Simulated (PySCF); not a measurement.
# KSb (triplet): changing the method

Starting from one script, swap the method and compare what comes out for KSb (triplet).

The runs use PySCF 2.14.0; each script names its method and basis.

7 further runs of the same task are left out: 1 for a known fault of the program, 6 that didn't finish.

### 1 Starting geometry

KSb (triplet): 2 atoms, charge 0, spin multiplicity 3.

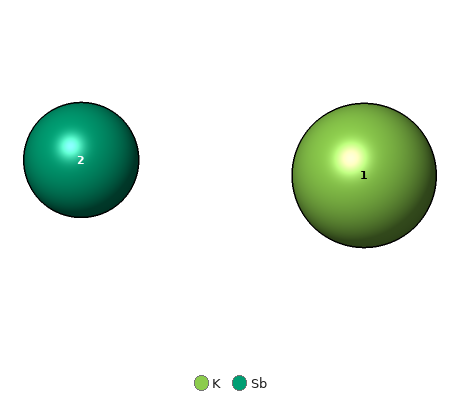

The starting geometry (potassium green, antimony teal); atoms are numbered from 1 in the order of the file.

### 2 The base run

input.py reads:

```python
from pyscf import gto, dft

mol = gto.M(
    atom='K 0 0 0; Sb 0 0 3.806',
    basis='def2-svpd',
    ecp={'Sb': 'def2-svpd'},
    charge=0,
    spin=2,
    verbose=4,
)
mf = dft.ROKS(mol, xc='wb97')
mf.kernel()
mf.dip_moment()
print('orbital energies (hartree):', mf.mo_energy[..., max(0, mol.nelec[1]-3):mol.nelec[0]+3].round(4))
```

The run is started by

```console
$ OMP_NUM_THREADS=1 python input.py
```

What it wrote, shortened:

```text
[lines on the frontier levels of each cycle are left out]
PySCF version 2.14.0

[INPUT] verbose = 4
[INPUT] num. atoms = 2
[INPUT] num. electrons = 42
[INPUT] charge = 0
[INPUT] spin (= nelec alpha-beta = 2S) = 2
[INPUT] symmetry False subgroup None
[INPUT] Mole.unit = angstrom
[INPUT] Symbol           X                Y                Z      unit          X                Y                Z       unit  Magmom
[INPUT]  1 K      0.000000000000   0.000000000000   0.000000000000 AA    0.000000000000   0.000000000000   0.000000000000 Bohr   0.0
[INPUT]  2 Sb     0.000000000000   0.000000000000   3.806000000000 AA    0.000000000000   0.000000000000   7.192297630095 Bohr   0.0

nuclear repulsion = 60.7594432927063
number of shells = 23
number of NR pGTOs = 121
number of NR cGTOs = 59
basis = def2-svpd
ecp = {'Sb': 'def2-svpd'}

******** <class 'pyscf.dft.roks.ROKS'> ********
method = ROKS
initial guess = minao
damping factor = 0
level_shift factor = 0
DIIS = <class 'pyscf.scf.diis.CDIIS'>
diis_start_cycle = 1
diis_space = 8
diis_damp = 0
SCF conv_tol = 1e-09
SCF conv_tol_grad = None
SCF max_cycles = 50
direct_scf = True
direct_scf_tol = 1e-13
num. doubly occ = 20  num. singly occ = 2
XC library pyscf.dft.libxc version 7.0.0
    S. Lehtola, C. Steigemann, M. J.T. Oliveira, and M. A.L. Marques.,  SoftwareX 7, 1–5 (2018)
XC functionals = wb97
    J.-D. Chai and M. Head-Gordon.,  J. Chem. Phys. 128, 084106 (2008)
radial grids:
    Treutler-Ahlrichs [JCP 102, 346 (1995); DOI:10.1063/1.469408] (M4) radial grids

becke partition: Becke, JCP 88, 2547 (1988); DOI:10.1063/1.454033
pruning grids: <function nwchem_prune>
grids dens level: 3
symmetrized grids: False
atomic radii adjust function: <function treutler_atomic_radii_adjust>
small_rho_cutoff = 0
Set gradient conv threshold to 3.16228e-05
tot grids = 42000
init E= -814.556636669076
cycle= 1 E= -839.271703672243  delta_E= -24.7  |g|=  1.9  |ddm|= 7.09
cycle= 2 E= -838.208881697593  delta_E= 1.06  |g|= 1.52  |ddm|= 4.73
cycle= 3 E= -839.968007349769  delta_E= -1.76  |g|= 0.462  |ddm|=  2.7
cycle= 4 E= -840.096173404931  delta_E= -0.128  |g|= 0.118  |ddm|= 0.884
cycle= 5 E= -840.109779247893  delta_E= -0.0136  |g|= 0.0225  |ddm|= 0.444
cycle= 6 E= -840.110636561168  delta_E= -0.000857  |g|= 0.00888  |ddm|= 0.128
cycle= 7 E= -840.110855253954  delta_E= -0.000219  |g|= 0.00385  |ddm|= 0.0555
cycle= 8 E= -840.110904587698  delta_E= -4.93e-05  |g|= 0.00141  |ddm|= 0.0306
cycle= 9 E= -840.110907338314  delta_E= -2.75e-06  |g|= 0.000324  |ddm|= 0.00592
cycle= 10 E= -840.110907579874  delta_E= -2.42e-07  |g|= 7.33e-05  |ddm|= 0.00232
cycle= 11 E= -840.110907596081  delta_E= -1.62e-08  |g|= 1.98e-05  |ddm|= 0.000809
cycle= 12 E= -840.110907597028  delta_E= -9.47e-10  |g|= 4.43e-06  |ddm|= 0.000267
Extra cycle  E= -840.110907597061  delta_E= -3.31e-11  |g|= 2.35e-06  |ddm|= 1.93e-05
converged SCF energy = -840.110907597061
Dipole moment(X, Y, Z, Debye): -0.00000,  0.00000, -12.39318
orbital energies (hartree): [-0.9124 -0.5345 -0.2003 -0.0981 -0.0981 -0.012   0.0292  0.0292]
```

Run time: 6.6 s. Hardware: 1 thread of Arm Neoverse V1, shared host; peak memory 0.22 GiB.

In short: E(SCF) = -840.110908 Eh, 12 cycles, μ = 12.39 D.

The bond length is a typed value, not an optimised one. The triplet is typed in the script; nothing here shows that it is the ground state.

### 3 Gradient

Edit 1 changes step after the SCF: none → gradient.

input.py: that of step 2 with these lines changed.

```diff
@@ -12,2 +12,5 @@
 mf.kernel()
+g = mf.nuc_grad_method()
+g.grid_response = True
+g.kernel()
 mf.dip_moment()
```

The run is started by

```console
$ OMP_NUM_THREADS=1 python input.py
```

What it wrote, shortened:

```text
[lines on the frontier levels of each cycle are left out]
[... 50 set-up lines left out, the same as in an earlier log ...]
init E= -814.556636669076
cycle= 1 E= -839.271703672243  delta_E= -24.7  |g|=  1.9  |ddm|= 7.09
cycle= 2 E= -838.208881697593  delta_E= 1.06  |g|= 1.52  |ddm|= 4.73
cycle= 3 E= -839.968007349769  delta_E= -1.76  |g|= 0.462  |ddm|=  2.7
cycle= 4 E= -840.096173404931  delta_E= -0.128  |g|= 0.118  |ddm|= 0.884
cycle= 5 E= -840.109779247893  delta_E= -0.0136  |g|= 0.0225  |ddm|= 0.444
cycle= 6 E= -840.110636561168  delta_E= -0.000857  |g|= 0.00888  |ddm|= 0.128
cycle= 7 E= -840.110855253954  delta_E= -0.000219  |g|= 0.00385  |ddm|= 0.0555
cycle= 8 E= -840.110904587698  delta_E= -4.93e-05  |g|= 0.00141  |ddm|= 0.0306
cycle= 9 E= -840.110907338314  delta_E= -2.75e-06  |g|= 0.000324  |ddm|= 0.00592
cycle= 10 E= -840.110907579874  delta_E= -2.42e-07  |g|= 7.33e-05  |ddm|= 0.00232
cycle= 11 E= -840.110907596081  delta_E= -1.62e-08  |g|= 1.98e-05  |ddm|= 0.000809
cycle= 12 E= -840.110907597028  delta_E= -9.47e-10  |g|= 4.43e-06  |ddm|= 0.000267
Extra cycle  E= -840.110907597061  delta_E= -3.31e-11  |g|= 2.35e-06  |ddm|= 1.93e-05
converged SCF energy = -840.110907597061

******** <class 'pyscf.grad.roks.Gradients'> for <class 'pyscf.dft.roks.ROKS'> ********
unit = Eh/Bohr
grid_response = True
--------------- ROKS gradients ---------------
         x                y                z
0 K     0.0000000000     0.0000000000    -0.0139181920
1 Sb    -0.0000000000    -0.0000000000     0.0139181920
----------------------------------------------
Dipole moment(X, Y, Z, Debye): -0.00000,  0.00000, -12.39318
orbital energies (hartree): [-0.9124 -0.5345 -0.2003 -0.0981 -0.0981 -0.012   0.0292  0.0292]
```

Run time: 11 s. Hardware: 1 thread of Arm Neoverse V1, shared host; peak memory 0.33 GiB.

Outcome: E(SCF) = -840.110908 Eh (no change), 12 cycles, μ = 12.39 D, gradient on the second atom 0.0139 Eh/bohr.

### 4 UKS

Edit 2 changes SCF type: ROKS → UKS.

input.py reads:

```python
from pyscf import gto, dft

mol = gto.M(
    atom='K 0 0 0; Sb 0 0 3.806',
    basis='def2-svpd',
    ecp={'Sb': 'def2-svpd'},
    charge=0,
    spin=2,
    verbose=4,
)
mf = dft.UKS(mol, xc='wb97')
mf.kernel()
mf.dip_moment()
print('orbital energies (hartree):', [e[max(0, n-3):n+3].round(4) for e, n in zip(mf.mo_energy, mol.nelec)])
```

The run is started by

```console
$ OMP_NUM_THREADS=1 python input.py
```

What it wrote:

```text
[... 20 set-up lines left out, the same as in an earlier log ...]
******** <class 'pyscf.dft.uks.UKS'> ********
method = UKS
[... 12 set-up lines left out, the same as in an earlier log ...]
number electrons alpha = 22  beta = 20
[... 15 set-up lines left out, the same as in an earlier log ...]
init E= -814.556636669076
[... the frontier-level lines of each cycle are left out ...]

cycle= 1 E= -839.271703672244  delta_E= -24.7  |g|= 1.41  |ddm|= 7.09
cycle= 2 E= -838.875634747895  delta_E= 0.396  |g|= 1.09  |ddm|= 4.56
cycle= 3 E= -840.019226282971  delta_E= -1.14  |g|= 0.276  |ddm|=  2.2
cycle= 4 E= -840.10610181748  delta_E= -0.0869  |g|= 0.051  |ddm|= 0.784
cycle= 5 E= -840.11129473154  delta_E= -0.00519  |g|= 0.0148  |ddm|= 0.352
cycle= 6 E= -840.111804388749  delta_E= -0.00051  |g|= 0.00524  |ddm|= 0.0894
cycle= 7 E= -840.11195518837  delta_E= -0.000151  |g|= 0.00243  |ddm|= 0.0433
cycle= 8 E= -840.112000858494  delta_E= -4.57e-05  |g|= 0.00106  |ddm|= 0.0239
cycle= 9 E= -840.112011464359  delta_E= -1.06e-05  |g|= 0.000544  |ddm|= 0.0111
cycle= 10 E= -840.112015445255  delta_E= -3.98e-06  |g|= 0.00024  |ddm|= 0.0086
cycle= 11 E= -840.112016176889  delta_E= -7.32e-07  |g|= 7.6e-05  |ddm|= 0.00451
cycle= 12 E= -840.11201621882  delta_E= -4.19e-08  |g|= 1.8e-05  |ddm|= 0.00118
cycle= 13 E= -840.112016220292  delta_E= -1.47e-09  |g|= 4.01e-06  |ddm|= 0.000277
cycle= 14 E= -840.112016220353  delta_E= -6.06e-11  |g|= 1.14e-06  |ddm|= 6.13e-05
Extra cycle  E= -840.112016220359  delta_E= -5.91e-12  |g|= 5.8e-07  |ddm|= 9.78e-06
converged SCF energy = -840.112016220359  <S^2> = 2.0142003  2S+1 = 3.009452
Dipole moment(X, Y, Z, Debye):  0.00000, -0.00000, -12.27933
orbital energies (hartree): [array([-0.2308, -0.2308, -0.2128, -0.0074,  0.0291,  0.0291]), array([-0.912 , -0.4974, -0.1892, -0.0148,  0.0105,  0.0105])]
```

Wall time 7.5 s (1 thread of Arm Neoverse V1, shared host).

Result: E(SCF) = -840.112016 Eh (-0.0302 eV from the base), 14 cycles, ⟨S²⟩ = 2.014, μ = 12.28 D.

### 5 Tpssh

Edit 3 changes functional: wb97 → tpssh.

input.py: that of step 2 with these lines changed.

```diff
@@ -10,3 +10,3 @@
 )
-mf = dft.ROKS(mol, xc='wb97')
+mf = dft.ROKS(mol, xc='tpssh')
 mf.kernel()
```

The run is started by

```console
$ OMP_NUM_THREADS=1 python input.py
```

What it wrote, shortened:

```text
[lines on the frontier levels of each cycle are left out]
[... 37 set-up lines left out, the same as in an earlier log ...]
XC functionals = tpssh
    V. N. Staroverov, G. E. Scuseria, J. Tao, and J. P. Perdew.,  J. Chem. Phys. 119, 12129 (2003)
[... 11 set-up lines left out, the same as in an earlier log ...]
init E= -814.804997353823
cycle= 1 E= -838.940961363194  delta_E= -24.1  |g|= 2.19  |ddm|= 7.51
cycle= 2 E= -837.174998267348  delta_E= 1.77  |g|= 2.48  |ddm|= 5.79
cycle= 3 E= -839.882697260809  delta_E= -2.71  |g|= 0.408  |ddm|= 3.34

cycle= 4 E= -839.702999951028  delta_E= 0.18  |g|= 0.428  |ddm|= 2.33
cycle= 5 E= -839.987404629532  delta_E= -0.284  |g|= 0.144  |ddm|= 2.02
cycle= 6 E= -840.010134158509  delta_E= -0.0227  |g|= 0.0302  |ddm|= 0.487
cycle= 7 E= -840.010999307431  delta_E= -0.000865  |g|= 0.00969  |ddm|= 0.102
cycle= 8 E= -840.011068790693  delta_E= -6.95e-05  |g|= 0.00406  |ddm|= 0.0242
cycle= 9 E= -840.01108243231  delta_E= -1.36e-05  |g|= 0.00125  |ddm|= 0.0111
cycle= 10 E= -840.011084107487  delta_E= -1.68e-06  |g|= 0.00018  |ddm|= 0.0037
cycle= 11 E= -840.011084141241  delta_E= -3.38e-08  |g|= 1.27e-05  |ddm|= 0.00077
cycle= 12 E= -840.011084141443  delta_E= -2.02e-10  |g|= 1.09e-06  |ddm|= 6.28e-05
Extra cycle  E= -840.011084141446  delta_E= -2.61e-12  |g|= 1.39e-06  |ddm|= 1.21e-05
converged SCF energy = -840.011084141446
Dipole moment(X, Y, Z, Debye): -0.00000, -0.00000, -10.23517
orbital energies (hartree): [-0.7573 -0.408  -0.1256 -0.1039 -0.1039 -0.0673 -0.0156 -0.0156]
```

Wall time 8.3 s (1 thread of Arm Neoverse V1, shared host).

Outcome: E(SCF) = -840.011084 Eh, 12 cycles, μ = 10.24 D.

### 6 Pbe0

Edit 4 changes functional: wb97 → pbe0.

input.py: that of step 2 with these lines changed.

```diff
@@ -10,3 +10,3 @@
 )
-mf = dft.ROKS(mol, xc='wb97')
+mf = dft.ROKS(mol, xc='pbe0')
 mf.kernel()
```

The run is started by

```console
$ OMP_NUM_THREADS=1 python input.py
```

What it wrote, shortened:

```text
[lines on the frontier levels of each cycle are left out]
[... 37 set-up lines left out, the same as in an earlier log ...]
XC functionals = pbe0
    C. Adamo and V. Barone.,  J. Chem. Phys. 110, 6158 (1999)
    M. Ernzerhof and G. E. Scuseria.,  J. Chem. Phys. 110, 5029 (1999)
[... 11 set-up lines left out, the same as in an earlier log ...]
init E= -814.552591907404
cycle= 1 E= -838.909885838175  delta_E= -24.4  |g|= 2.04  |ddm|= 7.42
cycle= 2 E= -837.484675915621  delta_E= 1.43  |g|= 2.09  |ddm|= 5.55
cycle= 3 E= -839.783917265328  delta_E= -2.3  |g|= 0.412  |ddm|= 3.16

cycle= 4 E= -839.750231066932  delta_E= 0.0337  |g|= 0.288  |ddm|= 1.92
cycle= 5 E= -839.895701870269  delta_E= -0.145  |g|= 0.129  |ddm|= 1.56
cycle= 6 E= -839.911683715813  delta_E= -0.016  |g|= 0.0466  |ddm|= 0.335
cycle= 7 E= -839.914286219839  delta_E= -0.0026  |g|= 0.0167  |ddm|= 0.16
cycle= 8 E= -839.914680669249  delta_E= -0.000394  |g|= 0.0047  |ddm|= 0.0665
cycle= 9 E= -839.914710286608  delta_E= -2.96e-05  |g|= 0.000813  |ddm|= 0.0241
cycle= 10 E= -839.914710650557  delta_E= -3.64e-07  |g|= 0.000123  |ddm|= 0.00179
cycle= 11 E= -839.914710664668  delta_E= -1.41e-08  |g|= 7.87e-06  |ddm|= 0.000494
cycle= 12 E= -839.914710664781  delta_E= -1.13e-10  |g|= 1.59e-06  |ddm|= 3.24e-05
Extra cycle  E= -839.91471066478  delta_E= 7.96e-13  |g|= 2.45e-06  |ddm|= 1.2e-05
converged SCF energy = -839.91471066478
Dipole moment(X, Y, Z, Debye):  0.00000, -0.00000, -10.38768
orbital energies (hartree): [-0.7955 -0.4358 -0.1401 -0.1037 -0.1037 -0.062  -0.0113 -0.0113]
```

It took 4.4 s on 1 thread of Arm Neoverse V1, shared host.

Outcome: E(SCF) = -839.914711 Eh, 12 cycles, μ = 10.39 D.

### 7 Side by side

```tsv
run	E(SCF) (hartree)	from base (eV)	cycles	gap, α spin (eV)	SCF dipole (D)
base	-840.110908	0	12	n/a	12.39
gradient	-840.110908	0.0000	12	n/a	12.39
UKS	-840.112016	-0.0302	14	5.59	12.28
tpssh	-840.011084	not comparable	12	n/a	10.24
pbe0	-839.914711	not comparable	12	n/a	10.39
```

Wall time on 1 thread of Arm Neoverse V1, shared host, start-up included: base 6.6 s; gradient 11 s; UKS 7.5 s; tpssh 8.3 s; pbe0 4.4 s.

**Reading.** A lower total energy from another functional means nothing by itself.
